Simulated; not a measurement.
# ZnCr2S4 (Kalininite): parallel and opposed starts, part 2 of 2

Does ZnCr2S4 (Kalininite) prefer parallel or opposed moments?

Plane-wave spin-polarised DFT; first run at PBE with U = 3.5 eV on Cr d; each input names its own settings.

So far, largest site moment (μB): step 2 (order 1, typed as ferro ++++) 2.91; step 3 (run 2 (antiferro ++−−)) 2.85.

## Step 4: Order 3, typed as ferri +++−

Level of this step: PBE with U = 3.5 eV on Cr d; plane-wave spin-polarised DFT, collinear, default PAW files, self-consistent single point.

A self-consistent run from these starting moments shows which magnetic state they lead to.

To compare like with like, the orbital state of the lowest run so far is carried over.

input.yaml reads:

```yaml
crystal:
  lattice:
    - [0.0, 4.993, 4.993]
    - [4.993, 0.0, 4.993]
    - [4.993, 4.993, 0.0]
  atoms:
    - { symbol: Zn, position: [0.0, 0.0, 0.0] }
    - { symbol: Zn, position: [0.25, 0.25, 0.25] }
    - { symbol: Cr, position: [0.625, 0.625, 0.625], spin: 3.0 }
    - { symbol: Cr, position: [0.125, 0.625, 0.625], spin: 3.0 }
    - { symbol: Cr, position: [0.625, 0.625, 0.125], spin: 3.0 }
    - { symbol: Cr, position: [0.625, 0.125, 0.625], spin: -3.0 }
    - { symbol: S, position: [0.3842, 0.3842, 0.3842] }
    - { symbol: S, position: [0.4026, 0.8658, 0.8658] }
    - { symbol: S, position: [0.3842, 0.3842, 0.8474] }
    - { symbol: S, position: [0.8658, 0.4026, 0.8658] }
    - { symbol: S, position: [0.8474, 0.3842, 0.3842] }
    - { symbol: S, position: [0.8658, 0.8658, 0.8658] }
    - { symbol: S, position: [0.3842, 0.8474, 0.3842] }
    - { symbol: S, position: [0.8658, 0.8658, 0.4026] }
magnetization:
  spin_polarized: true
kpoints:
  mp_grid: { grid: [4, 4, 4] }
hamiltonian:
  xc: pbe
  hubbard:
    occupation_matrices:
      a2_more:
        matrix:
          - [0.5092, -0.0055, -0.0055, 0.0, -0.0109]
          - [-0.0055, 0.9867, -0.0009, -0.0095, 0.0009]
          - [-0.0055, -0.0009, 0.9867, 0.0095, 0.0009]
          - [0.0, -0.0095, 0.0095, 0.5092, 0.0]
          - [-0.0109, 0.0009, 0.0009, 0.0, 0.9867]
      a2_less:
        matrix:
          - [0.2622, -0.0001, -0.0001, 0.0, -0.0003]
          - [-0.0001, 0.0567, -0.001, -0.0003, 0.001]
          - [-0.0001, -0.001, 0.0567, 0.0003, 0.001]
          - [0.0, -0.0003, 0.0003, 0.2622, 0.0]
          - [-0.0003, 0.001, 0.001, 0.0, 0.0567]
      a3_more:
        matrix:
          - [0.5092, 0.0055, -0.0055, 0.0, 0.0109]
          - [0.0055, 0.9867, 0.0009, 0.0095, 0.0009]
          - [-0.0055, 0.0009, 0.9867, 0.0095, -0.0009]
          - [0.0, 0.0095, 0.0095, 0.5092, 0.0]
          - [0.0109, 0.0009, -0.0009, 0.0, 0.9867]
      a3_less:
        matrix:
          - [0.2622, 0.0001, -0.0001, 0.0, 0.0003]
          - [0.0001, 0.0567, 0.001, 0.0003, 0.001]
          - [-0.0001, 0.001, 0.0567, 0.0003, -0.001]
          - [0.0, 0.0003, 0.0003, 0.2622, 0.0]
          - [0.0003, 0.001, -0.001, 0.0, 0.0567]
      a4_more:
        matrix:
          - [0.5092, 0.0055, 0.0055, 0.0, -0.0109]
          - [0.0055, 0.9867, -0.0009, 0.0095, -0.0009]
          - [0.0055, -0.0009, 0.9867, -0.0095, -0.0009]
          - [0.0, 0.0095, -0.0095, 0.5092, 0.0]
          - [-0.0109, -0.0009, -0.0009, 0.0, 0.9867]
      a4_less:
        matrix:
          - [0.2622, 0.0001, 0.0001, 0.0, -0.0003]
          - [0.0001, 0.0567, -0.001, 0.0003, -0.001]
          - [0.0001, -0.001, 0.0567, -0.0003, -0.001]
          - [0.0, 0.0003, -0.0003, 0.2622, 0.0]
          - [-0.0003, -0.001, -0.001, 0.0, 0.0567]
      a5_more:
        matrix:
          - [0.5092, -0.0055, 0.0055, 0.0, 0.0109]
          - [-0.0055, 0.9867, 0.0009, -0.0095, -0.0009]
          - [0.0055, 0.0009, 0.9867, -0.0095, 0.0009]
          - [0.0, -0.0095, -0.0095, 0.5092, 0.0]
          - [0.0109, -0.0009, 0.0009, 0.0, 0.9867]
      a5_less:
        matrix:
          - [0.2622, -0.0001, 0.0001, 0.0, 0.0003]
          - [-0.0001, 0.0567, 0.001, -0.0003, -0.001]
          - [0.0001, 0.001, 0.0567, -0.0003, 0.001]
          - [0.0, -0.0003, -0.0003, 0.2622, 0.0]
          - [0.0003, -0.001, 0.001, 0.0, 0.0567]
    sites:
      - { site: 2, l: d, u_eff: 3.5, starting_ns: [{ spin: up, occupation_matrix: a2_more }, { spin: down, occupation_matrix: a2_less }] }
      - { site: 3, l: d, u_eff: 3.5, starting_ns: [{ spin: up, occupation_matrix: a3_more }, { spin: down, occupation_matrix: a3_less }] }
      - { site: 4, l: d, u_eff: 3.5, starting_ns: [{ spin: up, occupation_matrix: a4_more }, { spin: down, occupation_matrix: a4_less }] }
      - { site: 5, l: d, u_eff: 3.5, starting_ns: [{ spin: up, occupation_matrix: a5_less }, { spin: down, occupation_matrix: a5_more }] }
scf:
  occupations: { method: fermi_dirac, width: 0.1 }
  lower_state_search: "off"
checkpoint:
  write: ground.run
  compress: false
  write_wavefunctions: false
  write_every: 100000
```

Started as:

```sh
$ dft run input.yaml --threads 4 --pin off --max-ram 15360MiB --backend cpu --events-out ev --progress --plain --runs-dir out
```

Numbers of over 12 decimals in the logs are rounded to 6 here.

Log:

```text
[...]
Crystal: 14 atoms, lattice volume = 248.951 Å³
Basis set: ecut = 420 eV, 4909 PW (Γ)
Bands: 84, of which v1, the nominal top of the filled ones, is band 64 counted from 1 (63 counted from 0)
Symmetry: 4 space group operations
k-points: 24 of 64
[...]
Starting moments: Σ|m| = 12 μB on 4 of 14 sites
[...]
Free energy (F): -27368.091079 eV
[...]
Internal energy: -27368.089611 eV  (E = F + TS)
E sigma→0 (E₀):  -27368.090345 eV
Entropy (-TS):   -0.001468 eV (-0.105 meV/atom)
Fermi energy:    8.680814 eV
[...]
--- Specified on-site occupations, and those of the state reported ---
  electrons in the specified blocks: 18.6920 specified, 18.6881 found
[...]
Occupation matrices written to <dir>
[key lines of the parts left out:]
SCF converged after 22 iterations
Magnetization: 5.9999 μB (67.0000 up, 61.0000 down)
```

Wall time 43 s (4 threads of Arm Neoverse V1, shared host); peak memory 1.4 GiB; 2.8 min of CPU time.

Site moment by atom:

```tsv
atom	site moment (μB)
Zn1	0.00
Zn2	0.00
Cr3	2.88
Cr4	2.88
Cr5	2.88
Cr6	-2.82
S7	-0.04
S8	-0.04
S9	-0.04
S10	-0.12
S11	-0.04
S12	-0.04
S13	-0.12
S14	-0.04
```

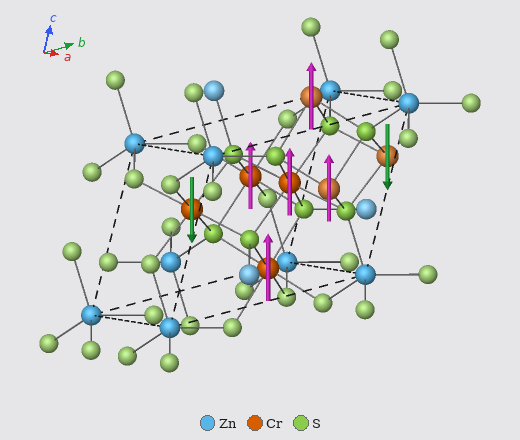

Site moment as arrows, the longest 2.88 μB. Up and down stand for the sign. Arrows give size and sign along the axis of quantisation, drawn up and down the page. The two directions have two colours. Some periodic images of atoms are drawn too.

The run ends ferrimagnetic, with moments up to 2.88 μB, 8.38 meV an atom above the first run in free energy.

## Step 5: Ranking

Lowest of the starts tried; no proof of the ground state. Ranking, by row:

```tsv
typed order	final state	order kept	energy over the lowest (meV an atom)	energy (meV a magnetic atom)	largest moment (μB)	net moment (μB a cell)	atoms
ferro ++++	ferromagnetic	yes	0	0	2.913	12	14
ferri +++-	ferrimagnetic	yes	8.383	29.34	2.882	6	14
antiferro ++--	antiferromagnetic	yes	11.15	39.04	2.851	0	14
```

## Step 6: Check by the couplings

Couplings from a run on the lowest state (constrained moments), the nearest shells, then any above a tenth of the largest J:

```tsv
pair	distance (Å)	mean J (meV)	range within the shell (meV)
Cr–Cr	3.53	5.11	0
Cr–Cr	6.12	0.00822	0
Cr–Cr	7.06	-0.529	0.19
Cr–Cr	7.89	0.0788	0
Cr–Cr	9.34	0.00210	0
Cr–Cr	9.99	0.00983	0
```

With E = −Σ J e·e over ordered pairs, summed pair by pair out to 10.59 Å, the orders cost (meV a magnetic atom):

```tsv
typed order	self-consistent	from the couplings
ferro ++++	0.0	0.0
ferri +++-	29.3	31.7
antiferro ++--	39.0	42.3
```

## Step 7: What came out

| Property | Result |
| --- | --- |
| lowest state found | ferromagnetic (typed ferro ++++) |
| largest site moment in that state | 2.91 μB |
| net moment a cell in that state | 12 μB |
| next state | ferrimagnetic, 29.3 meV a magnetic atom higher |

In words: Of the runs that finished, the ferromagnetic state from the start «ferro ++++» lies lowest, with moments up to 2.91 μB, 29 meV a magnetic atom below the next, a ferrimagnetic state. The moments on Cr change by no more than 4 % between the orders, so they keep their size. The couplings rank the orders as the self-consistent runs do; the largest miss is 3.25 meV, on an order at 39.0 meV.

Caveats: Only 3 distinct collinear end states were compared; further patterns, canted and longer-period orders are not in the ranking. The cell is a database entry; whether it is the phase that this substance takes at low temperature was not checked, so the results belong to this structure alone.

[Logs and program files are shortened in this print: banners, set-up blocks, solver, clock and traceback lines can be left out without a mark of their own.]

[Logs are printed without paths, hosts, clocks, repeated set-up lines and the standing remarks that a program may print on its own settings, such as how far it seeks lower states.]

[Hosts, paths, dates, database ids (printed as entryN), source tags and the programs' standing remarks are cut or masked in the printed files.]

[Where a cell is said to come from a database of computed structures, the database is the Materials Project.]
